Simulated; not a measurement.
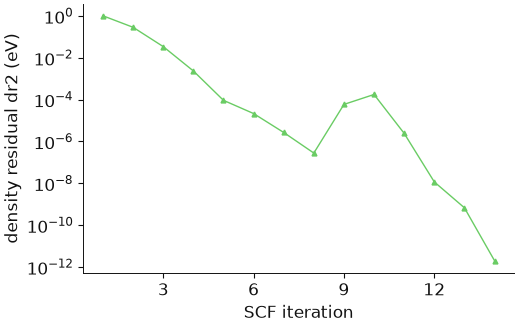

The plot shows the SCF iterations of a calculation: density residual dr2. dr2 is the charge part; the magnetisation has a residual of its own.

The run: TiS (P-6m2, 2 atoms in the cell), by DFT PBEsol, scalar-relativistic, plane waves, PAW; cutoff 420 eV, 6×6×6 k-mesh, Gaussian smearing of 0.1 eV, collinear spins.

### Was self-consistency reached?

The run converged; it took 14 iterations. The residual falls unevenly and jumps up by a factor of two or more twice on the way down, most sharply at step 9 (by a factor of about 200). The program keeps the magnetisation out of the quasi-Newton mixer until iteration 7 and then restarts the mixer with it. The program put off closing at iteration 12, as the moment had not settled.

The PBEsol single point behind this (2 atoms in its input) took 8.7 s of wall time on one thread (processor not recorded). The program was a development build.
